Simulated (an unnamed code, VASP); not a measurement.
# Na2MgMnP2O7F3: VASP beside the unnamed code, part 2 of 3

One calculation is typed for both programs; each brings its own data sets and cutoff. How far apart do they land?  The cell is taken from a series of runs on this material, whose earlier steps may have relaxed or scaled it; both programs get it as it stands.

VASP 6.6.1 and the unnamed code.

So far: Set-up; the unnamed code: single point, PBEsol.

## (3) VASP: single point, PBEsol

Level of this step: PBEsol, spin-polarised from a ferromagnetic start; plane waves and PAW (Mn_pv, P, Mg, Na_pv, F, O) (VASP).

The same cell, functional, mesh and smearing now go to VASP, with its own data sets and cutoff.

Lines of VASP's logs that name or quote its potential files are left out.

Input file INCAR:

```
SYSTEM = Na2MgMnP2O7F3
PREC = Accurate
ENCUT = 520
EDIFF = 1E-06
NELM = 100
ISMEAR = -1
SIGMA = 0.02
LREAL = .FALSE.
ALGO = Normal
GGA = PS
NBANDS = 77
ISPIN = 2
MAGMOM = 3.13 0 0 0 0 0 0 0.03 0.04 -0.01 -0 0.08 0.01 0.01 0.01 0.01
LASPH = .TRUE.
LMAXMIX = 4
LORBIT = 11
LWAVE = .FALSE.
LCHARG = .FALSE.
KPAR = 4
ISIF = 2
```

Input file POSCAR:

```
Na2MgMnP2O7F3
1.0
    4.8325424116      0.0000000000      0.0000000000
   -1.4540691400      5.4221184018      0.0000000000
   -0.3802246942     -2.3615061507      8.1128866003
Mn P Mg Na F O
1 2 1 2 3 7
Direct
    0.5810640000      0.5055650000      0.1794460000
    0.1963980000      0.7317730000      0.4453020000
    0.9027960000      0.2032830000      0.8750020000
    0.3506820000      0.3520700000      0.6606760000
    0.2560720000      0.8558150000      0.9983890000
    0.8663800000      0.1111380000      0.3178040000
    0.7078370000      0.2535150000      0.7205450000
    0.7765750000      0.7703460000      0.0937810000
    0.3159430000      0.2184320000      0.2139420000
    0.1758930000      0.0103790000      0.5088830000
    0.9201320000      0.9352730000      0.8191960000
    0.8986740000      0.5437240000      0.3663890000
    0.3223080000      0.6324870000      0.5766050000
    0.4040310000      0.7487600000      0.3042410000
    0.7205820000      0.2548380000      0.0162070000
    0.1854980000      0.4127040000      0.8818790000
```

Input file KPOINTS:

```
Automatic mesh
0
Gamma
6 4 4
0 0 0
```

The projector-augmented-wave data sets are Mn_pv, P, Mg, Na_pv, F and O (PBE family, release 64).

Command:

```
$ mpirun -np 4 vasp_std
```

Numbers of over 12 decimals in the logs are rounded to 6 here.

The program printed:

```text
[banner, memory and clock lines left out]
running    4 mpi-ranks, on    1 nodes
 distrk:  each k-point on    1 cores,    4 groups
 distr:  one band on    1 cores,    1 groups

 POSCAR found type information on POSCAR MnP MgNaF O
 POSCAR found :  6 types and      16 ions
|                                                                             |
|               ----> ADVICE to this user running VASP <----                  |
|                                                                             |
|     You enforced a specific xc type in the INCAR file but a different       |
|     [... a line on the potential file left out ...]
|     I HOPE YOU KNOW WHAT YOU ARE DOING!                                     |
|                                                                             |

 LDA part: xc-table for (Slater+PW92), standard interpolation
 POSCAR, INCAR and KPOINTS ok, starting setup
 FFT: planning ... GRIDC
 FFT: planning ... GRID_SOFT
 FFT: planning ... GRID
 WAVECAR not read
 entering main loop
       N       E                     dE             d eps       ncg     rms          rms(c)
DAV:   1     0.108720624626E+04    0.10872E+04   -0.50650E+04 16352   0.139E+03
DAV:   2     0.270434120848E+02   -0.10602E+04   -0.97331E+03 16752   0.385E+02
DAV:   3    -0.116177909864E+03   -0.14322E+03   -0.14002E+03 18243   0.157E+02
DAV:   4    -0.121217731529E+03   -0.50398E+01   -0.49862E+01 19580   0.318E+01
DAV:   5    -0.121327006410E+03   -0.10927E+00   -0.10902E+00 18896   0.498E+00    0.382E+01
DAV:   6    -0.106925053582E+03    0.14402E+02   -0.63933E+01 21035   0.476E+01    0.293E+01
DAV:   7    -0.106436273491E+03    0.48878E+00   -0.15937E+01 18264   0.413E+01    0.182E+01
DAV:   8    -0.106020835835E+03    0.41544E+00   -0.13255E+00 19648   0.699E+00    0.711E+00
DAV:   9    -0.105933859862E+03    0.86976E-01   -0.61042E-01 21467   0.715E+00    0.400E+00
DAV:  10    -0.105897784074E+03    0.36076E-01   -0.27262E-01 17959   0.413E+00    0.989E-01
DAV:  11    -0.105900941747E+03   -0.31577E-02   -0.36120E-02 18672   0.106E+00    0.453E-01
DAV:  12    -0.105902659978E+03   -0.17182E-02   -0.60792E-03 19451   0.383E-01    0.311E-01
DAV:  13    -0.105903219118E+03   -0.55914E-03   -0.90445E-04 19576   0.204E-01    0.131E-01
DAV:  14    -0.105903564643E+03   -0.34552E-03   -0.39526E-04 19171   0.123E-01    0.574E-02
DAV:  15    -0.105903615557E+03   -0.50914E-04   -0.88310E-05 20560   0.608E-02    0.210E-02
DAV:  16    -0.105903637277E+03   -0.21720E-04   -0.39030E-05 19179   0.346E-02    0.130E-02
DAV:  17    -0.105903639269E+03   -0.19923E-05   -0.79353E-06 20552   0.153E-02    0.102E-02
DAV:  18    -0.105903640001E+03   -0.73161E-06   -0.14259E-06 12379   0.942E-03
   1 F= -.10590364E+03 E0= -.10590364E+03  d E =-.455322E-11  mag=     4.0001
```

Hardware: 4 MPI ranks of AMD EPYC 7R43 (Zen 3), shared host.

OUTCAR, selected parts (step 3):

```text
ion  position               nearest neighbor table
   1  0.581  0.506  0.179-   8 1.88   9 1.88  14 1.91  15 1.98  12 2.08
   2  0.196  0.732  0.445-  13 1.53  12 1.55  10 1.55  14 1.60
   3  0.903  0.203  0.875-  11 1.48  15 1.53  16 1.54   7 1.70   4 2.98
   4  0.351  0.352  0.661-  13 1.92  10 1.96   7 2.03  16 2.05   3 2.98
   5  0.256  0.856  0.998-   9 2.30  16 2.35  11 2.37
   6  0.866  0.111  0.318-   8 2.25  12 2.32
   7  0.708  0.254  0.721-   3 1.70   4 2.03
   8  0.777  0.770  0.094-   1 1.88   6 2.25
   9  0.316  0.218  0.214-   1 1.88   5 2.30
  10  0.176  0.010  0.509-   2 1.55   4 1.96
  11  0.920  0.935  0.819-   3 1.48   5 2.37
  12  0.899  0.544  0.366-   2 1.55   1 2.08   6 2.32
  13  0.322  0.632  0.577-   2 1.53   4 1.92
  14  0.404  0.749  0.304-   2 1.60   1 1.91
  15  0.721  0.255  0.016-   3 1.53   1 1.98
  16  0.185  0.413  0.882-   3 1.54   4 2.05   5 2.35

  LATTYP: Found a triclinic cell.
 ALAT       =    12.6999663729
 B/A-ratio  =     0.4420251946
 C/A-ratio  =     1.2953173472
 COS(alpha) =     0.0001748999
 COS(beta)  =     0.6780533900
 COS(gamma) =     0.7124319604

 Subroutine GETGRP returns: Found  1 space group operations
 (whereof  1 operations were pure point group operations)

The static configuration has the point symmetry C_1 .

 Found     52 irreducible k-points:

   k-points           NKPTS =     52   k-points in BZ     NKDIM =     52   number of bands    NBANDS=     77

   dimension x,y,z NGX =    36 NGY =   42 NGZ =   64
   dimension x,y,z NGXF=    72 NGYF=   84 NGZF=  128

   ENCUT  =  520.0 eV  38.22 Ry    6.18 a.u.   8.99 10.44 15.73*2*pi/ulx,y,z

   NELECT =     102.0000    total number of electrons

 k-points in reciprocal lattice and weights: Automatic mesh
   0.00000000  0.00000000  0.00000000       0.010
   0.16666667  0.00000000  0.00000000       0.021
   0.33333333  0.00000000  0.00000000       0.021
   0.50000000  0.00000000  0.00000000       0.010
   0.00000000  0.25000000 -0.00000000       0.021
   0.16666667  0.25000000  0.00000000       0.021
   0.33333333  0.25000000  0.00000000       0.021
   0.50000000  0.25000000 -0.00000000       0.021
  -0.33333333  0.25000000 -0.00000000       0.021
[...]
0.33333333  0.50000000  0.50000000       0.021
   0.50000000  0.50000000  0.50000000       0.010

 average (electrostatic) potential at core
       1 -73.4564       2 -87.8690       3 -88.6411       4 -38.6397       5 -46.0279
       6 -45.9448       7 -79.5854       8 -77.3455       9 -77.3622      10 -72.8377
      11 -72.6620      12 -72.8095      13 -72.6859      14 -73.3710      15 -73.8668
      16 -73.6397

 E-fermi :   1.8315

 spin component 1
 k-point     1 :       0.0000    0.0000    0.0000
  band No.  band energies     occupation
    ...
     49       0.0877      1.00000
     50       0.1603      1.00000
     51       0.2323      1.00000
     52       0.4347      1.00000
     53       1.2575      1.00000
     54       2.5100      0.00000
     55       4.8284      0.00000
     56       7.4345      0.00000
     57       7.9034      0.00000
     58       8.4555      0.00000
    ...

 k-point     2 :       0.1667    0.0000    0.0000
  band No.  band energies     occupation
    ...
     49       0.0303      1.00000
     50       0.1320      1.00000
     51       0.2455      1.00000
     52       0.5354      1.00000
     53       1.2702      1.00000
     54       2.5298      0.00000
     55       5.1665      0.00000
     56       7.5255      0.00000
     57       7.9576      0.00000
     58       8.5175      0.00000
    ...

 k-point     3 :       0.3333    0.0000    0.0000
  band No.  band energies     occupation
    ...
     49      -0.0308      1.00000
     50       0.0843      1.00000
     51       0.2333      1.00000
     52       0.6826      1.00000
     53       1.3140      1.00000
     54       2.5690      0.00000
     55       6.0132      0.00000
     56       7.6285      0.00000
     57       8.1563      0.00000
     58       8.5102      0.00000
    ...

 k-point     4 :       0.5000    0.0000    0.0000
  band No.  band energies     occupation
    ...
     49      -0.0644      1.00000
     50       0.0698      1.00000
     51       0.2224      1.00000
     52       0.7447      1.00000
     53       1.3427      1.00000
     54       2.5883      0.00000
     55       6.9470      0.00000
     56       7.1382      0.00000
     57       8.2070      0.00000
     58       8.4412      0.00000
    ...

 k-point     5 :       0.0000    0.2500   -0.0000
  band No.  band energies     occupation
    ...
     49       0.0020      1.00000
     50       0.1247      1.00000
     51       0.2911      1.00000
     52       0.4329      1.00000
     53       1.2459      1.00000
     54       2.5316      0.00000
     55       5.3997      0.00000
     56       7.5129      0.00000
     57       7.9503      0.00000
     58       8.2956      0.00000
    ...

 k-point     6 :       0.1667    0.2500    0.0000
  band No.  band energies     occupation
    ...
     49       0.0191      1.00000
     50       0.1438      1.00000
     51       0.2523      1.00000
     52       0.5598      1.00000
     53       1.2602      1.00000
     54       2.5446      0.00000
     55       5.8610      0.00000
     56       7.6094      0.00000
     57       8.0852      0.00000
     58       8.1782      0.00000
    ...

  Total       -4.2656568     -5.5051417     -4.0926189      0.1087269     -0.0297812      0.7447979
  in kB      -32.1496622    -41.4914876    -30.8455000      0.8194595     -0.2244569      5.6134381
  external PRESSURE =     -34.8288832 kB  Pullay stress =       0.0000000 kB

  energy-cutoff  :      520.00
  volume of cell :      212.58
      direct lattice vectors                 reciprocal lattice vectors
     4.832542412  0.000000000  0.000000000     0.206930414  0.055493279  0.025851190
    -1.454069140  5.422118402  0.000000000     0.000000000  0.184429761  0.053683977
    -0.380224694 -2.361506151  8.112886600     0.000000000  0.000000000  0.123260690

 POSITION                                       TOTAL-FORCE (eV/Angst)
 -----------------------------------------------------------------------------------
      2.00466      2.31747      1.45583        -0.059989      0.134301      0.072436
     -0.28426      2.91618      3.61268         0.069661      0.077914      0.023650
      3.73452     -0.96410      7.09879         0.006847      0.150986     -0.068587
      0.93155      0.34877      5.35999        -0.014328     -0.029015      0.031181
     -0.38655      2.28263      8.09982        -0.052971     -0.020494      0.025316
      3.90438     -0.14789      2.57831        -0.002173     -0.012306     -0.012310
      2.77805     -0.32698      5.84570         0.028317     -0.075519      0.137907
      2.59704      3.95544      0.76083        -0.142301     -0.556659      0.290236
      1.12785      0.67914      1.73569         0.274670      0.545039     -0.066930
      0.64143     -1.14545      4.12851         0.077415     -0.045978     -0.001889
      2.77515      3.13662      6.64604        -0.046691      0.056083      0.036719
      3.41296      2.08291      2.97247        -0.152949      0.048383     -0.207912
      0.41865      2.06776      4.67793        -0.061946     -0.019608     -0.113074
      0.74807      3.34140      2.46827         0.395361     -0.398433     -0.289059
      3.10553      1.34349      0.13149        -0.232734      0.227485      0.278327
     -0.03899      0.15517      7.15458        -0.086188     -0.082180     -0.136011
 -----------------------------------------------------------------------------------
    total drift:                               -0.000797     -0.001167     -0.000529

  FREE ENERGIE OF THE ION-ELECTRON SYSTEM (eV)
  ---------------------------------------------------
  free  energy   TOTEN  =      -105.9036400007 eV

  energy  without entropy=     -105.9036400007  energy(sigma->0) =     -105.90364000

 total charge
# of ion       s       p       d       tot
------------------------------------------
    1        0.277   6.311   4.846  11.433
    2        0.905   1.486   0.000   2.390
    3        0.921   1.491   0.000   2.412
    4        0.131   0.149   0.065   0.345
    5        0.036   5.980   0.000   6.016
    6        0.041   5.985   0.000   6.027
    7        1.738   4.391   0.000   6.130
    8        1.736   4.337   0.000   6.073
    9        1.735   4.338   0.000   6.073
   10        1.551   3.599   0.000   5.150
   11        1.580   3.534   0.000   5.114
   12        1.557   3.569   0.000   5.126
   13        1.553   3.601   0.000   5.155
   14        1.558   3.538   0.000   5.096
   15        1.557   3.582   0.000   5.139
   16        1.561   3.572   0.000   5.133
--------------------------------------------------
tot         18.437  59.465   4.910  82.812

 magnetization (x)
# of ion       s       p       d       tot
------------------------------------------
    1        0.027   0.031   3.558   3.616
    2        0.003   0.007   0.000   0.010
    3        0.001   0.003   0.000   0.004
    4        0.000   0.000   0.000   0.000
    5        0.000   0.000   0.000   0.000
    6        0.000   0.000   0.000   0.001
    7        0.000   0.002   0.000   0.002
    8        0.001   0.030   0.000   0.030
    9        0.001   0.033   0.000   0.033
   10       -0.000  -0.009   0.000  -0.009
   11       -0.000  -0.006   0.000  -0.006
   12        0.009   0.075   0.000   0.084
   13        0.001   0.012   0.000   0.012
   14        0.001   0.009   0.000   0.010
   15       -0.000   0.006   0.000   0.006
   16        0.002   0.009   0.000   0.010
--------------------------------------------------
tot          0.046   0.201   3.558   3.804

[... 6 further parts left out ...]
```

The run ends at a pressure of -3.48 GPa, with forces up to 0.64 eV/Å.

## (4) Differences

Known differences besides the PAW data sets themselves: VASP starts from the moments at which the unnamed code ended; the data sets hold 116 valence electrons in the unnamed code (default PAW (the set named soft_2) files) and 102 in VASP; the cutoff is 420 eV in the unnamed code and 520 eV in VASP; the unnamed code makes its cores anew for this functional, VASP keeps those of its PBE data sets; site moments are counted in spheres of each program's own size. Total energies have different zeros and are not compared.

Compared:

```csv
quantity,unnamed code,VASP,difference
pressure (GPa),-3.46,-3.48,+0.02
gap on the k mesh (eV),1.113,1.064,+0.048
total moment (μB),4.00,4.00,0.00
moment on Mn1 (μB),3.13,3.62,-0.48
moment on O12 (μB),0.08,0.08,-0.01
```

Forces on 10 of the 16 atoms, picked by the larger force of the two programs (eV/Å; atoms numbered as in POSCAR):

```csv
atom,"unnamed code x, y, z","VASP x, y, z"
Mn1,"-0.080, 0.157, 0.069","-0.060, 0.134, 0.072"
P3,"0.002, 0.169, -0.128","0.007, 0.151, -0.069"
F7,"0.091, -0.108, 0.177","0.028, -0.076, 0.138"
F8,"-0.178, -0.641, 0.339","-0.142, -0.557, 0.290"
F9,"0.327, 0.626, -0.086","0.275, 0.545, -0.067"
O12,"-0.148, 0.045, -0.202","-0.153, 0.048, -0.208"
O13,"-0.076, 0.013, -0.124","-0.062, -0.020, -0.113"
O14,"0.412, -0.418, -0.303","0.395, -0.398, -0.289"
O15,"-0.238, 0.220, 0.294","-0.233, 0.227, 0.278"
O16,"-0.119, -0.108, -0.114","-0.086, -0.082, -0.136"
```

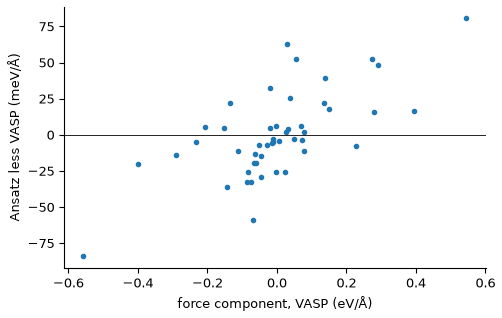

Difference of the force components against their size.

The forces differ by 30 meV/Å r.m.s., which is 16.3 % of the r.m.s. force of 0.18 eV/Å (both taken over all components).

## (5) the unnamed code: single point, PBE, DFT+U

A single point gives forces, pressure and levels at one fixed geometry, so differences don't come from the geometry; what else differs is listed under the comparison.

The cell is taken from a series of runs on this material, whose earlier steps may have relaxed or scaled it; both programs get it as it stands.

Input file input.yaml:

```yaml
crystal:
  lattice:
    - [4.8325424116, 0.0, 0.0]
    - [-1.45406914, 5.4221184018, 0.0]
    - [-0.3802246942, -2.3615061507, 8.1128866003]
  atoms:
    - { symbol: Mn, position: [0.581064, 0.505565, 0.179446], spin: 4.0 }
    - { symbol: P, position: [0.196398, 0.731773, 0.445302] }
    - { symbol: P, position: [0.902796, 0.203283, 0.875002] }
    - { symbol: Mg, position: [0.350682, 0.35207, 0.660676] }
    - { symbol: Na, position: [0.256072, 0.855815, 0.998389] }
    - { symbol: Na, position: [0.86638, 0.111138, 0.317804] }
    - { symbol: F, position: [0.707837, 0.253515, 0.720545] }
    - { symbol: F, position: [0.776575, 0.770346, 0.093781] }
    - { symbol: F, position: [0.315943, 0.218432, 0.213942] }
    - { symbol: O, position: [0.175893, 0.010379, 0.508883] }
    - { symbol: O, position: [0.920132, 0.935273, 0.819196] }
    - { symbol: O, position: [0.898674, 0.543724, 0.366389] }
    - { symbol: O, position: [0.322308, 0.632487, 0.576605] }
    - { symbol: O, position: [0.404031, 0.74876, 0.304241] }
    - { symbol: O, position: [0.720582, 0.254838, 0.016207] }
    - { symbol: O, position: [0.185498, 0.412704, 0.881879] }
magnetization:
  spin_polarized: true
kpoints:
  mp_grid: { grid: [6, 4, 4] }
  band_path:
    path:
      - [[0.0, 0.0, 0.0], [-0.5, 0.0, 0.0]]
      - [[0.0, 0.0, -0.5], [0.0, 0.0, 0.0], [0.0, -0.5, 0.0]]
      - [[0.5, -0.5, 0.5], [0.0, 0.0, 0.0], [0.0, -0.5, 0.5]]
      - [[0.5, -0.5, 0.0], [0.0, 0.0, 0.0], [-0.5, 0.0, 0.5]]
    npoints: 8
scf:
  occupations: { method: fermi_dirac, width: 0.02 }
  n_extra_bands: 36
hamiltonian:
  xc: pbe
  pseudopotentials: { kind: paw }
  hubbard: [{ species: Mn, l: d, u_eff: 3.9 }]
output:
  forces: true
  stress: true
  dos:
    projected: true
    de: 0.05
    e_range: [-30, 12]
    nscf_kmesh: { grid: [8, 8, 6] }
  fatbands: true
```

Command:

```
$ dft run input.yaml --threads 4 --pin off --max-ram 8192MiB --backend cpu --events-out ev --progress --plain --runs-dir out
```

The program printed:

```text
Mn: projections on atomic orbitals take those of the free atom [Ne] 3s2 3p6 3d5 4s2, of charge +0.00 (hamiltonian.pseudopotentials.projection_atoms); the dataset's partial waves leave at most 9.0e-7 of an orbital's norm unspanned inside its sphere
[...]
k-point 1 ↑: bands = [... 54 lower, 2.1293, 2.2035, 2.6411, 2.8386, 2.9291, 3.2557, 5.0540, 7.8803, ... 32 higher]
  k-point 2 ↑: bands = [... 54 lower, 2.0618, 2.2096, 2.6073, 2.8073, 2.9356, 3.2616, 5.0559, 8.3008, ... 32 higher]
  k-point 51 ↓: bands = [... 54 lower, 2.8345, 2.9564, 7.2711, 7.3939, 7.5214, 7.6320, 7.8155, 10.0817, ... 32 higher]
Occupation matrices written to <dir>
[key lines of the parts left out:]
SCF converged after 17 iterations
Magnetization: 4.0000 μB (60.0000 up, 56.0000 down)
Free energy (F): -16714.303212 eV
Fermi energy:    4.224417 eV
P = ⅓ Tr σ = 0.0740 GPa (0.740 kbar)
```

It took 14 min on 4 threads of Arm Neoverse N1, shared host; peak memory 4.6 GiB.

(Part 2 of 3 ends here.)

[Lines on the potential files, build, host, timing and source positions are cut from VASP's logs without a mark.]

[Logs are printed without paths, hosts, clocks, repeated set-up lines and the standing remarks that a program may print on its own settings, such as how far it seeks lower states.]

[Hosts, paths, dates, database ids (printed as entryN), source tags and the programs' standing remarks are cut or masked in the printed files.]
